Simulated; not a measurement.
**TiAl$_{12}$: geometry relaxation (part 1 of 2)**

- system: TiAl$_{12}$ (slab, 13 atoms in the cell)
- method: DFT PBEsol, scalar-relativistic, plane waves, PAW, PAW set soft_1, spin-polarised

The structure derives from an entry of the Crystallography Open Database. The input holds or restrains some coordinates. Forces given for the steps count only the free coordinates. Figures and captions count atoms from 1; the log counts them from 0 in places.

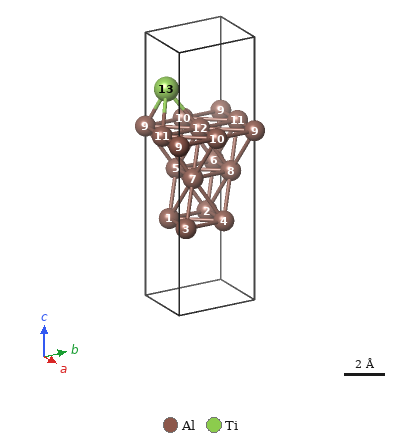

**Figure 1.** The input geometry (ball-and-stick view of the cell of the calculation, with the vacuum cut short, seen slightly off an axis; atoms are numbered from 1 in the order of the input). An atom can appear more than once, as a periodic image. Near neighbours in the periodic cell (some may lie outside the picture): Al has 9 Al at 2.81 to 2.84 Å; Al has 12 Al at 2.81 to 2.84 Å; Al has 9 Al at 2.81 to 2.84 Å and 1 Ti at 2.40 to 2.90 Å; Ti has 3 Al at 2.40 to 2.90 Å.

Input
```yaml
crystal:
  lattice:
    - [5.678150665, 0.0, 0.0]
    - [-2.8390753325, 4.9174227224, 0.0]
    - [0.0, 0.0, 20.0699390501]
  atoms:
    - { symbol: Al, position: [0.3333333333, 0.1666666667, 0.1993030467] }
    - { symbol: Al, position: [0.3333333333, 0.6666666667, 0.1993030467] }
    - { symbol: Al, position: [0.8333333333, 0.1666666667, 0.1993030467] }
    - { symbol: Al, position: [0.8333333333, 0.6666666667, 0.1993030467] }
    - { symbol: Al, position: [0.1666666667, 0.3333333333, 0.3131698057] }
    - { symbol: Al, position: [0.1666666667, 0.8333333333, 0.3131698057] }
    - { symbol: Al, position: [0.6666666667, 0.3333333333, 0.3131698057] }
    - { symbol: Al, position: [0.6666666667, 0.8333333333, 0.3131698057] }
    - { symbol: Al, position: [0.0, 0.0, 0.4270037407] }
    - { symbol: Al, position: [0.0, 0.5, 0.4270037407] }
    - { symbol: Al, position: [0.5, 0.0, 0.4270037407] }
    - { symbol: Al, position: [0.5, 0.5, 0.4270037407] }
    - { symbol: Ti, position: [0.25, 0.1666666667, 0.5289222917], spin: 2.0 }
basis:
  ecutwfc: 420
kpoints:
  mp_grid: { grid: [6, 6, 1] }
hamiltonian:
  xc: pbesol
  pseudopotentials: { kind: paw, paw: { folder: soft_1 } }
scf:
  occupations: { method: gaussian, width: 0.1 }
output:
  forces: true
  eigenvalues: true
  populations: true
magnetization:
  spin_polarized: true
relax:
  adjacent_minimum: "off"
  f_tol: 0.025
  max_steps: 16
  constraints:
    - { sites: [0, 1, 2, 3, 4, 5, 6, 7, 8, 9, 10, 11] }
    - { sites: [12], fix: xy }
efield:
  axis: 3
  dipole_correction: true
  ramp_width: 0.04
```

Hardware: 1 thread of Intel Xeon (Granite Rapids), 32 GiB of memory available, shared host.

Launched with:
```bash
dft run input.yaml --threads 1 --pin off --max-ram 3072MiB --backend cpu --events-out ev --progress --plain --runs-dir out
```

Log
```
Warning: [file] the record states the generating functional pbe (its physics header spells it `PBE`), which answers neither for hamiltonian.xc's functional nor for the pbesol family's — results may be inconsistent (PPs are generated against a specific XC)
Warning: [file] the record states the generating functional pbe (its physics header spells it `PBE`), which answers neither for hamiltonian.xc's functional nor for the pbesol family's — results may be inconsistent (PPs are generated against a specific XC)
Engine: dft, x86_64-unknown-linux-gnu
Pseudopotentials: kind: paw
Pseudopotential: Al, paw, valence charge 3, recommended cutoff 420 eV (normal), [file]
Pseudopotential: Ti, paw, valence charge 12, recommended cutoff 420 eV (normal), [file]
Functional definition: PBEsol
  exchange = pbesol_x
  correlation = pbesol_c
Crystal: 13 atoms, lattice volume = 560.390 Å³
Basis set: ecut = 420 eV, 10999 PW (Γ), exchange–correlation on 80×80×270 points (8 copies of the dense FFT grid, shifted against one another)
Bands: 38, of which v1, the nominal top of the filled ones, is band 24 counted from 1 (23 counted from 0)
Symmetry: 1 space group operations
k-points: 20 of 36 (time reversal used)
Non-local potential: Al, projectors of the file, l = 0: 2, l = 1: 2, l = 2: 1
Non-local potential: Ti, projectors of the file, l = 0: 3, l = 1: 2, l = 2: 3, l = 3: 1
PAW form: soft (Blöchl's): semilocal exchange-correlation on the pseudo side does not see the compensation charge
PAW frozen core: Al, regenerated for the run's functional, and the local potential with it (the file was generated under x = pbe(κ = 0.804, μ = 0.2195149727645171), c = pbe(β = 0.06672455060314922))
PAW frozen core: Ti, regenerated for the run's functional, and the local potential with it (the file was generated under x = pbe(κ = 0.804, μ = 0.2195149727645171), c = pbe(β = 0.06672455060314922))
PAW one-centre angular grid: Al, 110 points (default); XC on 64 Gauss nodes
PAW one-centre angular grid: Ti, 590 points (default); XC on 64 Gauss nodes
Initial density: superposition of atomic densities (neutral atoms: chi_scale 0, normalization atom)
Starting moments: Σ|m| = 2 μB on 1 of 13 sites
Initial wavefunctions: pseudopotential atomic-orbital guess
Functional: x = pbesol(κ = 0.804, μ = 0.12345679012345678), c = pbesol(β = 0.046)
SCF iter   1: F=—  HF=-8766.465776 eV  |F-HF|=—  |Δ(HF+E_count)|=         —  Δρ=1.55e-2 (↑1.55e-2 ↓1.06e-2)  dr2=2.59e1  dr2_m=2.07e-1  M=1.700 μB ∫|m|=1.774 μB  β_m=1.00  ethr=3.10e-3  p=-0.000 e·Å  D=-5.95e-7 V/Å  ΔV_dip=0.00 eV  dr2_dipole=1.15e0  V_vac-E_F(+/−)=6.49/6.49 eV  ⟨swp⟩=9.1  Hψ=9343  notcnv=0
Mixer restart at iter 1: flushing history
efield: sawtooth ramp at fractional position 0.8441 (placed from the atoms, in the widest stretch of the axis that holds none; the zero of the levels goes with the place), width 0.0400; the density the first Hamiltonian is built on has a dipole p = -0.000 e·Å; the dipole correction subtracts the counter field D = -5.95e-7 V/Å, which shifts the + side's vacuum level by +0.00 eV against the − side's; the planar-averaged density in the ramp window peaks in size at 4.4e-7 e/Å³
preconditioner: auto → LDOS  [metal: Δε(μ)=0.013 eV  Ē_g=6.010 eV  σ=0.100 eV  W_gap=0.07  n_scr=64 (ndim 8)  ℏωp=9.9 eV  f_vac=0.444  D(μ)=7.96/eV (n_scr^D=52)]
spin=Collinear: LDOS preconditioning applied to the charge; magnetization (m = ρ↑ − ρ↓) channel mixes plain (no charge-response kernel on spin).
SCF iter   2: F=—  HF=-8764.114723 eV  |F-HF|=—  |Δ(HF+E_count)|=    2.35e0  Δρ=8.77e-3 (↑8.77e-3 ↓8.53e-3)  dr2=1.33e1  dr2_m=2.31e-3  M=1.703 μB ∫|m|=1.897 μB  β_m=0.52  ethr=3.10e-3  p=0.074 e·Å  D=2.38e-2 V/Å  ΔV_dip=-0.48 eV  dr2_dipole=1.27e0  V_vac-E_F(+/−)=5.11/5.59 eV  ⟨swp⟩=3.3  Hψ=2882  notcnv=0  defer=195
density mixer auto → msr1: a metal under ldos (density of states about μ 1.20 of a free-electron gas's, 64 screened modes)
SCF iter   3: F=—  HF=-8762.315022 eV  |F-HF|=—  |Δ(HF+E_count)|=    1.80e0  Δρ=6.51e-3 (↑4.59e-3 ↓6.51e-3)  dr2=2.77e-1  dr2_m=1.35e-1  M=1.780 μB ∫|m|=1.997 μB  β_m=0.63  ethr=3.10e-3  p=0.272 e·Å  D=8.78e-2 V/Å  ΔV_dip=-1.76 eV  dr2_dipole=1.24e-2  V_vac-E_F(+/−)=2.35/4.11 eV  ⟨swp⟩=5.4  Hψ=4146  notcnv=0  defer=199
SCF iter   4: F=—  HF=-8762.436515 eV  |F-HF|=—  |Δ(HF+E_count)|=         —  Δρ=3.06e-3 (↑2.86e-3 ↓3.06e-3)  dr2=1.38e-1  dr2_m=4.02e-2  M=2.050 μB ∫|m|=2.196 μB  β_m=0.63  ethr=5.77e-4  p=0.211 e·Å  D=6.80e-2 V/Å  ΔV_dip=-1.37 eV  dr2_dipole=2.99e-2  V_vac-E_F(+/−)=2.90/4.26 eV  ⟨swp⟩=4.5  Hψ=3182  notcnv=0  defer=178
SCF iter   5: F=—  HF=-8762.456359 eV  |F-HF|=—  |Δ(HF+E_count)|=   1.98e-2  Δρ=1.48e-3 (↑1.48e-3 ↓1.48e-3)  dr2=3.95e-2  dr2_m=1.04e-2  M=2.126 μB ∫|m|=2.287 μB  β_m=0.81  ethr=2.88e-4  p=0.205 e·Å  D=6.64e-2 V/Å  ΔV_dip=-1.33 eV  dr2_dipole=5.63e-3  V_vac-E_F(+/−)=2.87/4.20 eV  ⟨swp⟩=2.0  Hψ=1819  notcnv=0  defer=178
SCF iter   6: F=—  HF=-8762.466048 eV  |F-HF|=—  |Δ(HF+E_count)|=   9.69e-3  Δρ=2.97e-4 (↑2.97e-4 ↓2.46e-4)  dr2=1.41e-3  dr2_m=1.47e-4  M=2.206 μB ∫|m|=2.404 μB  β_m=0.83  ethr=8.23e-5  p=0.197 e·Å  D=6.35e-2 V/Å  ΔV_dip=-1.27 eV  dr2_dipole=1.70e-7  V_vac-E_F(+/−)=2.80/4.08 eV  ⟨swp⟩=2.5  Hψ=2534  notcnv=0  defer=179
SCF iter   7: F=—  HF=-8762.467191 eV  |F-HF|=—  |Δ(HF+E_count)|=   1.14e-3  Δρ=1.60e-4 (↑1.60e-4 ↓9.42e-5)  dr2=4.03e-4  dr2_m=4.16e-5  M=2.220 μB ∫|m|=2.425 μB  β_m=0.80  ethr=2.93e-6  p=0.196 e·Å  D=6.33e-2 V/Å  ΔV_dip=-1.27 eV  dr2_dipole=4.76e-7  V_vac-E_F(+/−)=2.81/4.08 eV  ⟨swp⟩=2.6  Hψ=2528  notcnv=0  defer=179
SCF iter   8: F=—  HF=-8762.467408 eV  |F-HF|=—  |Δ(HF+E_count)|=   2.16e-4  Δρ=7.14e-5 (↑7.14e-5 ↓6.54e-5)  dr2=7.43e-5  dr2_m=1.87e-5  M=2.224 μB ∫|m|=2.431 μB  β_m=0.87  ethr=8.40e-7  p=0.194 e·Å  D=6.27e-2 V/Å  ΔV_dip=-1.26 eV  dr2_dipole=9.23e-6  V_vac-E_F(+/−)=2.83/4.09 eV  ⟨swp⟩=2.1  Hψ=2478  notcnv=0  defer=179
SCF iter   9: F=—  HF=-8762.467516 eV  |F-HF|=—  |Δ(HF+E_count)|=   1.08e-4  Δρ=5.50e-5 (↑5.50e-5 ↓2.16e-5)  dr2=1.95e-5  dr2_m=6.60e-6  M=2.232 μB ∫|m|=2.443 μB  β_m=0.85  ethr=1.55e-7  p=0.194 e·Å  D=6.27e-2 V/Å  ΔV_dip=-1.26 eV  dr2_dipole=1.72e-6  V_vac-E_F(+/−)=2.83/4.08 eV  ⟨swp⟩=3.1  Hψ=2735  notcnv=0  defer=179
SCF iter  10: F=—  HF=-8762.467521 eV  |F-HF|=—  |Δ(HF+E_count)|=   4.97e-6  Δρ=1.30e-5 (↑1.30e-5 ↓1.22e-5)  dr2=1.26e-5  dr2_m=5.54e-7  M=2.233 μB ∫|m|=2.446 μB  β_m=0.84  ethr=4.07e-8  p=0.194 e·Å  D=6.26e-2 V/Å  ΔV_dip=-1.26 eV  dr2_dipole=4.52e-6  V_vac-E_F(+/−)=2.83/4.08 eV  ⟨swp⟩=2.3  Hψ=2505  notcnv=0  defer=179
SCF iter  11: F=-8762.467521 eV  HF=-8762.467521 eV  |F-HF|=2.34e-7  |Δ(HF+E_count)|=   5.43e-7  Δρ=4.36e-6 (↑4.36e-6 ↓2.38e-6)  dr2=3.09e-7  dr2_m=3.87e-8  M=2.233 μB ∫|m|=2.445 μB  ethr=2.63e-8  p=0.194 e·Å  D=6.26e-2 V/Å  ΔV_dip=-1.26 eV  dr2_dipole=1.68e-7  V_vac-E_F(+/−)=2.83/4.08 eV  ⟨swp⟩=26.3  Hψ=10943  notcnv=0
SCF 1 converged in 11 iterations: F = -8762.467521 eV  dr2 = 3.09e-7
  greatest PAW one-centre occupation: 0.998 electrons in one spin orbital (limit 2), on the Ti atom at site 12 (counted from 0), in its partial waves of l = 0
relax step   1: F+E_penalty+E_count = -8762.46752097 eV  Δ(F+E_penalty+E_count) = +0.000e0 eV  max|allowed force component| = 3.756e-1 eV/Å  Δτ_max = 0.0000 Å  (11 SCF iters, dr2 threshold 1.56e-5 eV, accepted)
Initial density: handed on by an earlier stage of this run
Starting moments: Σ|m| = 2 μB on 1 of 13 sites; this step starts from the density that it was given
Initial wavefunctions: those handed on with the density
iter 1 solved again at ethr=3.15e-5 eV; its pass at ethr=3.10e-3 eV (dr2=1.51e-2 eV) is discarded
SCF iter   1: F=—  HF=-8762.476047 eV  |F-HF|=—  |Δ(HF+E_count)|=         —  Δρ=1.46e-3 (↑1.46e-3 ↓8.89e-4)  dr2=1.59e-2  dr2_m=5.29e-3  M=2.276 μB ∫|m|=2.524 μB  β_m=1.00  ethr=3.15e-5  p=0.194 e·Å  D=6.26e-2 V/Å  ΔV_dip=-1.26 eV  dr2_dipole=1.34e-3  V_vac-E_F(+/−)=2.83/4.09 eV  ⟨swp⟩=1.2  Hψ=4298  notcnv=0  defer=216
efield: sawtooth ramp at fractional position 0.8441 (handed on by an earlier solve), width 0.0400; the density the first Hamiltonian is built on has a dipole p = 0.194 e·Å; the dipole correction subtracts the counter field D = 6.26e-2 V/Å, which shifts the + side's vacuum level by -1.26 eV against the − side's; the planar-averaged density in the ramp window peaks in size at 8.6e-6 e/Å³
preconditioner: auto → LDOS  [metal: Δε(μ)=0.013 eV  Ē_g=5.422 eV  σ=0.100 eV  W_gap=0.07  n_scr=52 (ndim 8)  ℏωp=9.9 eV  f_vac=0.460  D(μ)=7.94/eV (n_scr^D=52)]
spin=Collinear: LDOS preconditioning applied to the charge; magnetization (m = ρ↑ − ρ↓) channel mixes plain (no charge-response kernel on spin).
SCF iter   2: F=—  HF=-8762.476794 eV  |F-HF|=—  |Δ(HF+E_count)|=   7.47e-4  Δρ=5.05e-4 (↑5.05e-4 ↓3.91e-4)  dr2=7.09e-3  dr2_m=7.63e-5  M=2.285 μB ∫|m|=2.542 μB  β_m=0.36  ethr=3.15e-5  p=0.192 e·Å  D=6.19e-2 V/Å  ΔV_dip=-1.24 eV  dr2_dipole=7.10e-4  V_vac-E_F(+/−)=2.85/4.09 eV  ⟨swp⟩=1.2  Hψ=1528  notcnv=0  defer=216
density mixer auto → msr1: a metal under ldos (density of states about μ 1.37 of a free-electron gas's, 64 screened modes)
SCF iter   3: F=—  HF=-8762.474762 eV  |F-HF|=—  |Δ(HF+E_count)|=   2.03e-3  Δρ=4.44e-4 (↑2.58e-4 ↓4.44e-4)  dr2=1.21e-3  dr2_m=5.00e-4  M=2.280 μB ∫|m|=2.535 μB  β_m=0.57  ethr=1.48e-5  p=0.190 e·Å  D=6.13e-2 V/Å  ΔV_dip=-1.23 eV  dr2_dipole=2.02e-4  V_vac-E_F(+/−)=2.86/4.09 eV  ⟨swp⟩=1.8  Hψ=1732  notcnv=0  defer=216
SCF iter   4: F=—  HF=-8762.475315 eV  |F-HF|=—  |Δ(HF+E_count)|=   5.53e-4  Δρ=1.17e-4 (↑1.06e-4 ↓1.17e-4)  dr2=5.37e-5  dr2_m=5.34e-5  M=2.268 μB ∫|m|=2.511 μB  β_m=0.78  ethr=2.52e-6  p=0.190 e·Å  D=6.13e-2 V/Å  ΔV_dip=-1.23 eV  dr2_dipole=6.46e-9  V_vac-E_F(+/−)=2.85/4.08 eV  ⟨swp⟩=2.0  Hψ=2247  notcnv=0  defer=216
SCF iter   5: F=—  HF=-8762.475381 eV  |F-HF|=—  |Δ(HF+E_count)|=   6.62e-5  Δρ=5.94e-5 (↑5.94e-5 ↓4.98e-5)  dr2=2.44e-5  dr2_m=1.38e-5  M=2.265 μB ∫|m|=2.504 μB  β_m=0.89  ethr=1.12e-7  p=0.190 e·Å  D=6.15e-2 V/Å  ΔV_dip=-1.23 eV  dr2_dipole=4.44e-7  V_vac-E_F(+/−)=2.85/4.08 eV  ⟨swp⟩=2.8  Hψ=2763  notcnv=0  defer=216
SCF iter   6: F=—  HF=-8762.475386 eV  |F-HF|=—  |Δ(HF+E_count)|=   5.48e-6  Δρ=9.07e-6 (↑9.07e-6 ↓5.99e-6)  dr2=1.41e-6  dr2_m=1.40e-7  M=2.264 μB ∫|m|=2.501 μB  β_m=0.90  ethr=5.08e-8  p=0.191 e·Å  D=6.17e-2 V/Å  ΔV_dip=-1.24 eV  dr2_dipole=3.75e-8  V_vac-E_F(+/−)=2.84/4.08 eV  ⟨swp⟩=2.1  Hψ=2431  notcnv=0  defer=216
SCF iter   7: F=-8762.475386 eV  HF=-8762.475387 eV  |F-HF|=5.44e-7  |Δ(HF+E_count)|=   4.26e-7  Δρ=5.47e-6 (↑5.47e-6 ↓3.22e-6)  dr2=8.61e-7  dr2_m=3.68e-8  M=2.264 μB ∫|m|=2.501 μB  ethr=2.94e-9  p=0.191 e·Å  D=6.17e-2 V/Å  ΔV_dip=-1.24 eV  dr2_dipole=3.68e-8  V_vac-E_F(+/−)=2.84/4.08 eV  ⟨swp⟩=14.0  Hψ=9307  notcnv=0
SCF 2 converged in 7 iterations: F = -8762.475386 eV  dr2 = 8.61e-7
relax step   2: F+E_penalty+E_count = -8762.47538632 eV  Δ(F+E_penalty+E_count) = -7.865e-3 eV  max|allowed force component| = 1.011e-2 eV/Å  Δτ_max = 0.0415 Å  (7 SCF iters, dr2 threshold 8.82e-6 eV, accepted)
iter 1 solved again at ethr=8.58e-10 eV; its pass at ethr=3.10e-3 eV (dr2=4.12e-7 eV) is discarded
SCF iter   1: F=—  HF=-8762.475387 eV  |F-HF|=—  |Δ(HF+E_count)|=         —  Δρ=3.98e-6 (↑3.98e-6 ↓3.10e-6)  dr2=4.13e-7  dr2_m=2.36e-8  M=2.264 μB ∫|m|=2.501 μB  β_m=1.00  ethr=8.58e-10  p=0.191 e·Å  D=6.17e-2 V/Å  ΔV_dip=-1.24 eV  dr2_dipole=8.63e-8  V_vac-E_F(+/−)=2.84/4.08 eV  ⟨swp⟩=1.0  Hψ=4000  notcnv=0
efield: sawtooth ramp at fractional position 0.8441 (handed on by an earlier solve), width 0.0400; the density the first Hamiltonian is built on has a dipole p = 0.191 e·Å; the dipole correction subtracts the counter field D = 6.17e-2 V/Å, which shifts the + side's vacuum level by -1.24 eV against the − side's; the planar-averaged density in the ramp window peaks in size at 9.1e-6 e/Å³
preconditioner: auto → LDOS  [metal: Δε(μ)=0.003 eV  Ē_g=5.429 eV  σ=0.100 eV  W_gap=0.02  n_scr=52 (ndim 8)  ℏωp=9.9 eV  f_vac=0.461  D(μ)=7.79/eV (n_scr^D=52)]
spin=Collinear: LDOS preconditioning applied to the charge; magnetization (m = ρ↑ − ρ↓) channel mixes plain (no charge-response kernel on spin).
SCF iter   2: F=—  HF=-8762.475387 eV  |F-HF|=—  |Δ(HF+E_count)|=   2.21e-8  Δρ=3.02e-6 (↑3.02e-6 ↓1.68e-6)  dr2=1.75e-7  dr2_m=5.89e-9  M=2.264 μB ∫|m|=2.501 μB  β_m=0.50  ethr=8.58e-10  p=0.191 e·Å  D=6.17e-2 V/Å  ΔV_dip=-1.24 eV  dr2_dipole=4.99e-8  V_vac-E_F(+/−)=2.84/4.08 eV  ⟨swp⟩=1.9  Hψ=1878  notcnv=0
density mixer auto → msr1: a metal under ldos (density of states about μ 1.37 of a free-electron gas's, 64 screened modes)
SCF iter   3: F=—  HF=-8762.475387 eV  |F-HF|=—  |Δ(HF+E_count)|=   8.16e-8  Δρ=1.34e-6 (↑1.34e-6 ↓1.32e-6)  dr2=4.04e-8  dr2_m=1.18e-9  M=2.263 μB ∫|m|=2.501 μB  β_m=0.75  ethr=3.66e-10  p=0.191 e·Å  D=6.17e-2 V/Å  ΔV_dip=-1.24 eV  dr2_dipole=1.23e-8  V_vac-E_F(+/−)=2.84/4.08 eV  ⟨swp⟩=2.2  Hψ=2326  notcnv=0
SCF iter   4: F=-8762.475387 eV  HF=-8762.475387 eV  |F-HF|=2.22e-10  |Δ(HF+E_count)|=   6.40e-8  Δρ=5.77e-7 (↑5.77e-7 ↓3.99e-7)  dr2=1.51e-9  dr2_m=9.90e-10  M=2.263 μB ∫|m|=2.501 μB  ethr=8.41e-11  p=0.191 e·Å  D=6.18e-2 V/Å  ΔV_dip=-1.24 eV  dr2_dipole=4.21e-10  V_vac-E_F(+/−)=2.84/4.08 eV  ⟨swp⟩=4.5  Hψ=5562  notcnv=0
SCF 3 converged in 4 iterations: F = -8762.475387 eV  dr2 = 1.51e-9
relax step   3: F+E_penalty+E_count = -8762.47538702 eV  Δ(F+E_penalty+E_count) = -6.947e-7 eV  max|allowed force component| = 1.074e-2 eV/Å  Δτ_max = 0.0000 Å  (4 SCF iters, accepted)
```

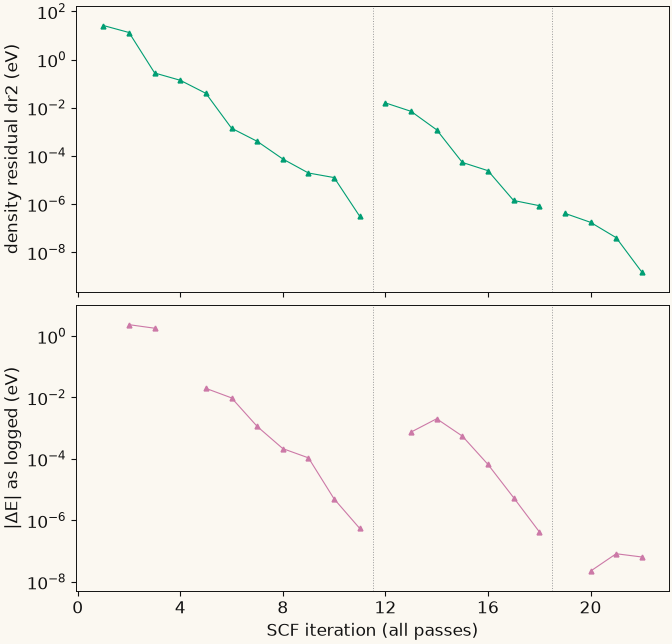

**Figure 2.** Convergence of the self-consistent field: density residual dr2 and size of the energy change against the SCF iteration. The dotted lines part the SCF passes of the relaxation: geometry steps, rejected trials and re-solves on a re-selected basis. The passes take 11, 7 and 4 iterations.

Cost: the PBEsol relaxation behind this (13 atoms in its input) took 3.1 min of wall time on one thread of Intel Xeon 6975P-C (Granite Rapids). The machine was shared with other jobs. The program was a development build.
